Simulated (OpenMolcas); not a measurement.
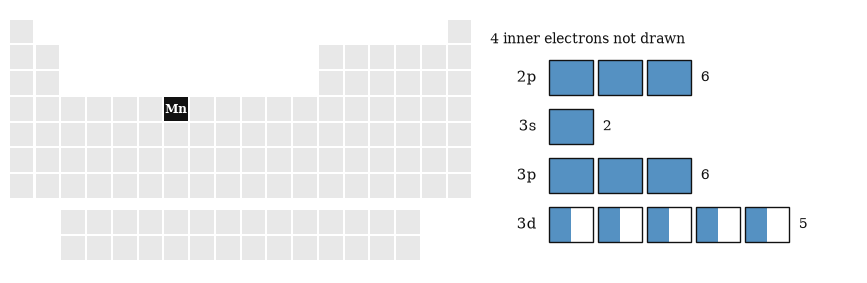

Left, the place of manganese in the periodic table; right, the outer shells of the leading configuration of the lowest level: a box for each of the 2l + 1 orbitals, shaded by the share of the shell that is filled, with the electron count at the right.

**Multiconfigurational calculation for Mn²⁺ (part 1 of 2)**

System: Mn²⁺, among 5 point charges of −1 e at 1.83 Å, trigonal bipyramid (D3h), axial distortion 1.06, whose field is part of the energies.
Method: state-averaged CASSCF, active space 5 electrons in the shell 3d, basis ANO-RCC-VTZP, DKH2 scalar Hamiltonian, spin-orbit coupling by RASSI with atomic mean-field integrals (OpenMolcas).

### The input
```
&GATEWAY
Coord
1

Mn 0.0 0.0 0.0
Basis=ANO-RCC-VTZP
Group=NoSym
NoMove
AngMom=0.0 0.0 0.0
AMFI
XField
5 Angstrom 0
1.830000 0.000000 0.000000 -1.000000
-0.915000 1.584826 0.000000 -1.000000
-0.915000 -1.584826 0.000000 -1.000000
0.000000 0.000000 1.939800 -1.000000
0.000000 0.000000 -1.939800 -1.000000
&SEWARD
&RASSCF
FileOrb=start.orb
Symmetry=1
Spin=6
nActEl=5 0 0
Inactive=9
Ras2=5
CIRoot=1 1 1
SDav=1
CIMx=300
Iter=120 100
PrWF=0.3
OrbListing=Nothing
MaxOrb=0
>>> COPY $Project.JobIph JOB001
&RASSCF
FileOrb=start.orb
Symmetry=1
Spin=4
nActEl=5 0 0
Inactive=9
Ras2=5
CIRoot=24 24 1
SDav=24
CIMx=300
Iter=120 100
PrWF=0.3
OrbListing=Nothing
MaxOrb=0
>>> COPY $Project.JobIph JOB002
&RASSCF
FileOrb=start.orb
Symmetry=1
Spin=2
nActEl=5 0 0
Inactive=9
Ras2=5
CIRoot=75 75 1
SDav=75
CIMx=300
Iter=120 100
PrWF=0.3
OrbListing=Nothing
MaxOrb=0
>>> COPY $Project.JobIph JOB003
&RASSI
NrOfJobIphs=3 1 24 75
1
1 2 3 4 5 6 7 8 9 10 11 12 13 14 15 16 17 18 19 20 21 22 23 24
1 2 3 4 5 6 7 8 9 10 11 12 13 14 15 16 17 18 19 20 21 22 23 24 25 26 27
28 29 30 31 32 33 34 35 36 37 38 39 40 41 42 43 44 45 46 47 48 49 50 51
52 53 54 55 56 57 58 59 60 61 62 63 64 65 66 67 68 69 70 71 72 73 74 75
IphNames
JOB001
JOB002
JOB003
EJob
SpinOrbit
DIPRint=1.0
SOCoupling=1000.0
Subsets=2
Property=9
'ANGMOM' 1 'ANGMOM' 2 'ANGMOM' 3 'MLTPL  1' 1 'MLTPL  1' 2 'MLTPL  1' 3
'AMFI' 1 'AMFI' 2 'AMFI' 3
SOProperty=3
'ANGMOM' 1 'ANGMOM' 2 'ANGMOM' 3
```

The file start.orb holds starting orbitals from an earlier step. A driver script formed the levels outside the program, from RASSI's spin-orbit matrix and the active-space energies, averaged over the components of each term or state.

Hardware: 1 CPU thread, shared host.

Command:
```bash
OMP_NUM_THREADS=1 MOLCAS_MEM=1689 MOLCAS_PROJECT=a pymolcas a.inp > a.log  # once for each step of the input, in one work folder
```

### Output (extracts)
```
--- SEWARD ---
Basis set label: MN.ANO-RCC...6S5P3D2F1G.

      Electronic valence basis set:
      ------------------
      Associated Effective Charge  25.000000 au
      Associated Actual Charge     25.000000 au
      Nuclear Model: Point charge

      Shell  nPrim  nBasis  Cartesian Spherical Contaminant
         s      21       6        X
         p      15       5        X
         d      10       3                 X
         f       6       2                 X
         g       4       1                 X
                  Relativistic Douglas-Kroll-Hess integrals:
                    - DKH order of Hamiltonian: 2
                    - DKH order of Properties : 0
                  Atomic mean-field integrals
--- RASSCF ---
Wave function specifications:
      -----------------------------

      Number of closed shell electrons          18
      Number of electrons in active shells       5
      Max number of holes in RAS1 space          0
      Max nr of electrons in RAS3 space          0
      Number of inactive orbitals                9
      Number of active orbitals                  5
      Number of secondary orbitals              45
      Spin quantum number                      2.5
      State symmetry                             1
Orbital specifications:
      -----------------------

      Symmetry species                           1
                                                 a
      Frozen orbitals                            0
      Inactive orbitals                          9
      Active orbitals                            5
      RAS1 orbitals                              0
      RAS2 orbitals                              5
      RAS3 orbitals                              0
      Secondary orbitals                        45
      Deleted orbitals                           0
      Number of basis functions                 59
      Number of CSFs                             1
      Number of root(s) required                 1
      Iter CI   SX   CI       RASSCF       Energy    max ROT     max BLB   max BLB  Level Ln srch  Step   QN
          iter iter root      energy       change     param      element    value   shift minimum  type update
 Nr of preliminary CI iterations:   1
      Total energies have been shifted. Add                -1000.00 au
        1   1   13    1  -159.40964894    0.00E+00  -8.75E-02   12  29 1  1.15E-01*  0.27   0.00    SX    NO
        2   1   13    1  -159.43487332   -2.52E-02* -2.08E-02    7  21 1  9.40E-02*  0.39   0.00    SX    NO
        3   1   13    1  -159.43897147   -4.10E-03* -1.24E-02    9  23 1 -3.88E-02*  0.33   0.00    SX    NO
        4   1   12    1  -159.43992774   -9.56E-04* -6.17E-03    7  21 1  2.30E-02*  0.37   0.00    SX    NO
        5   1   12    1  -159.44019996   -2.72E-04*  2.11E-03    9  23 1 -1.18E-02*  0.35   0.66    QN   YES
        6   1   10    1  -159.44030087   -1.01E-04* -5.25E-04   10  22 1  4.52E-04*  0.35   1.02    QN   YES
        7   1    9    1  -159.44030212   -1.25E-06* -3.54E-04   10  22 1  1.84E-04*  0.35   1.67    LS   YES
        8   1    8    1  -159.44030236   -2.42E-07*  8.87E-05    8  22 1  1.68E-04*  0.35   1.00    QN   YES
        9   1    7    1  -159.44030240   -3.79E-08* -4.37E-05   12  29 1 -2.03E-05   0.35   1.16    QN   YES
       10   1    6    1  -159.44030240   -2.46E-09  -2.24E-05    9  23 1 -9.83E-06   0.35   1.36    QN   YES
      Convergence after 10 iterations
       11   1    6    1  -159.44030240   -3.88E-10  -2.24E-05   10  27 1  1.95E-06   0.35   1.36    QN   YES
      Natural orbitals and occupation numbers for root  1
      sym 1:   1.000000   1.000000   1.000000   1.000000   1.000000
::    RASSCF root number  1 Total energy:  -1159.44030240
--- RASSCF ---
Wave function specifications:
      -----------------------------

      Number of closed shell electrons          18
      Number of electrons in active shells       5
      Max number of holes in RAS1 space          0
      Max nr of electrons in RAS3 space          0
      Number of inactive orbitals                9
      Number of active orbitals                  5
      Number of secondary orbitals              45
      Spin quantum number                      1.5
      State symmetry                             1
Orbital specifications:
      -----------------------

      Symmetry species                           1
                                                 a
      Frozen orbitals                            0
      Inactive orbitals                          9
      Active orbitals                            5
      RAS1 orbitals                              0
      RAS2 orbitals                              5
      RAS3 orbitals                              0
      Secondary orbitals                        45
      Deleted orbitals                           0
      Number of basis functions                 59
      Number of CSFs                            24
      Number of root(s) required                24
      Iter CI   SX   CI       RASSCF       Energy    max ROT     max BLB   max BLB  Level Ln srch  Step   QN
          iter iter root      energy       change     param      element    value   shift minimum  type update
 Nr of preliminary CI iterations:   1
      Total energies have been shifted. Add                -1000.00 au
        1   1   12    0  -159.25429914    0.00E+00  -1.82E-02   12  29 1 -2.19E-02*  0.35   0.00    SX    NO
        2   1   11    0  -159.25582156   -1.52E-03* -2.32E-03    8  22 1 -2.27E-02*  0.32   0.00    SX    NO
        3   1   12    0  -159.25600744   -1.86E-04* -3.05E-03    9  23 1  6.66E-03*  0.33   0.00    SX    NO
        4   1   11    0  -159.25605080   -4.34E-05*  1.31E-03    8  22 1 -5.46E-03*  0.33   0.00    SX    NO
        5   1   10    0  -159.25606329   -1.25E-05*  5.39E-04    8  22 1  2.62E-03*  0.33   0.64    QN   YES
        6   1    8    0  -159.25606902   -5.73E-06* -9.21E-05    9  20 1  6.67E-05   0.33   1.01    QN   YES
        7   1    6    0  -159.25606905   -3.35E-08* -8.64E-05    9  23 1 -3.33E-05   0.33   1.64    QN   YES
        8   1    5    0  -159.25606906   -7.68E-09   1.55E-05   12  15 1  6.24E-06   0.33   1.05    QN   YES
      Convergence after  8 iterations
        9   1    5    0  -159.25606906   -2.57E-10   1.55E-05    8  22 1  3.22E-06   0.33   1.05    QN   YES
      Natural orbitals and occupation numbers for root  1
      sym 1:   0.937792   1.665995   0.331873   1.002132   1.062208
      Natural orbitals and occupation numbers for root  2
      sym 1:   1.002132   0.937792   0.331873   1.665995   1.062208
      Natural orbitals and occupation numbers for root  3
      sym 1:   1.000000   1.000000   0.891853   1.108147   1.000000
::    RASSCF root number  1 Total energy:  -1159.30002036
::    RASSCF root number  2 Total energy:  -1159.30002036
::    RASSCF root number  3 Total energy:  -1159.29562161
::    RASSCF root number  4 Total energy:  -1159.29562161
::    RASSCF root number  5 Total energy:  -1159.29552141
::    RASSCF root number  6 Total energy:  -1159.29528942
::    RASSCF root number  7 Total energy:  -1159.29476773
::    RASSCF root number  8 Total energy:  -1159.29476773
::    RASSCF root number  9 Total energy:  -1159.29419186
::    RASSCF root number 10 Total energy:  -1159.27280156
::    RASSCF root number 11 Total energy:  -1159.26825488
::    RASSCF root number 12 Total energy:  -1159.26825488
::    RASSCF root number 13 Total energy:  -1159.26071701
::    RASSCF root number 14 Total energy:  -1159.26071701
::    RASSCF root number 15 Total energy:  -1159.25956335
::    RASSCF root number 16 Total energy:  -1159.25956335
::    RASSCF root number 17 Total energy:  -1159.25881025
::    RASSCF root number 18 Total energy:  -1159.19852961
::    RASSCF root number 19 Total energy:  -1159.19817891
::    RASSCF root number 20 Total energy:  -1159.19811251
::    RASSCF root number 21 Total energy:  -1159.19569342
::    RASSCF root number 22 Total energy:  -1159.19569342
::    RASSCF root number 23 Total energy:  -1159.19247260
::    RASSCF root number 24 Total energy:  -1159.19247260
--- RASSCF ---
Wave function specifications:
      -----------------------------

      Number of closed shell electrons          18
      Number of electrons in active shells       5
      Max number of holes in RAS1 space          0
      Max nr of electrons in RAS3 space          0
      Number of inactive orbitals                9
      Number of active orbitals                  5
      Number of secondary orbitals              45
      Spin quantum number                      0.5
      State symmetry                             1
Orbital specifications:
      -----------------------

      Symmetry species                           1
                                                 a
      Frozen orbitals                            0
      Inactive orbitals                          9
      Active orbitals                            5
      RAS1 orbitals                              0
      RAS2 orbitals                              5
      RAS3 orbitals                              0
      Secondary orbitals                        45
      Deleted orbitals                           0
      Number of basis functions                 59
      Number of CSFs                            75
      Number of root(s) required                75
      Iter CI   SX   CI       RASSCF       Energy    max ROT     max BLB   max BLB  Level Ln srch  Step   QN
          iter iter root      energy       change     param      element    value   shift minimum  type update
 Nr of preliminary CI iterations:   1
      Total energies have been shifted. Add                -1000.00 au
        1   1   12    0  -159.14661127    0.00E+00   9.40E-03   12  29 1 -1.32E-02*  0.33   0.00    SX    NO
        2   1   11    0  -159.14718017   -5.69E-04* -1.56E-03    8  22 1 -1.41E-02*  0.31   0.00    SX    NO
        3   1   11    0  -159.14725278   -7.26E-05* -1.67E-03    9  23 1  4.59E-03*  0.32   0.00    SX    NO
        4   1   11    0  -159.14727128   -1.85E-05*  8.34E-04    7  21 1 -3.73E-03*  0.31   0.00    SX    NO
        5   1   10    0  -159.14727714   -5.86E-06* -3.28E-04    8  22 1  1.91E-03*  0.31   0.63    QN   YES
        6   1    8    0  -159.14728018   -3.04E-06* -8.64E-05   12  15 1  4.35E-05   0.31   1.01    QN   YES
        7   1    7    0  -159.14728020   -1.80E-08* -9.32E-05   12  15 1  2.52E-05   0.31   1.79    QN   YES
        8   1    5    0  -159.14728021   -5.42E-09   1.52E-05   12  15 1  5.55E-06   0.31   1.06    QN   YES
      Convergence after  8 iterations
        9   1    5    0  -159.14728021   -1.99E-10   1.52E-05    7  21 1  2.58E-06   0.31   1.06    QN   YES
      Natural orbitals and occupation numbers for root  1
      sym 1:   1.358357   0.745208   0.519774   1.021903   1.354759
      Natural orbitals and occupation numbers for root  2
      sym 1:   1.354759   1.021902   0.519773   0.745209   1.358357
      Natural orbitals and occupation numbers for root  3
      sym 1:   1.273920   0.997939   0.451932   1.002000   1.274209
::    RASSCF root number  1 Total energy:  -1159.23750286
::    RASSCF root number  2 Total energy:  -1159.23750286
::    RASSCF root number  3 Total energy:  -1159.23731379
::    RASSCF root number  4 Total energy:  -1159.23731379
::    RASSCF root number  5 Total energy:  -1159.23593232
::    RASSCF root number  6 Total energy:  -1159.23569374
::    RASSCF root number  7 Total energy:  -1159.23569374
::    RASSCF root number  8 Total energy:  -1159.23567535
::    RASSCF root number  9 Total energy:  -1159.23423025
::    RASSCF root number 10 Total energy:  -1159.23368887
::    RASSCF root number 11 Total energy:  -1159.23368795
::    RASSCF root number 12 Total energy:  -1159.23318455
::    RASSCF root number 13 Total energy:  -1159.23318455
::    RASSCF root number 14 Total energy:  -1159.21515225
::    RASSCF root number 15 Total energy:  -1159.21515225
::    RASSCF root number 16 Total energy:  -1159.21031124
::    RASSCF root number 17 Total energy:  -1159.21031124
::    RASSCF root number 18 Total energy:  -1159.20641825
::    RASSCF root number 19 Total energy:  -1159.20193587
::    RASSCF root number 20 Total energy:  -1159.20188667
::    RASSCF root number 21 Total energy:  -1159.20159418
::    RASSCF root number 22 Total energy:  -1159.20040089
::    RASSCF root number 23 Total energy:  -1159.20040089
::    RASSCF root number 24 Total energy:  -1159.19578983
::    RASSCF root number 25 Total energy:  -1159.19578983
::    RASSCF root number 26 Total energy:  -1159.19100254
::    RASSCF root number 27 Total energy:  -1159.19100254
::    RASSCF root number 28 Total energy:  -1159.18763244
::    RASSCF root number 29 Total energy:  -1159.18749556
::    RASSCF root number 30 Total energy:  -1159.18749129
```

(Continued in part 2.) Outcome of the run: converged.

Time and hardware: the OpenMolcas run behind this needed 33 s of wall time on one thread (processor not recorded).
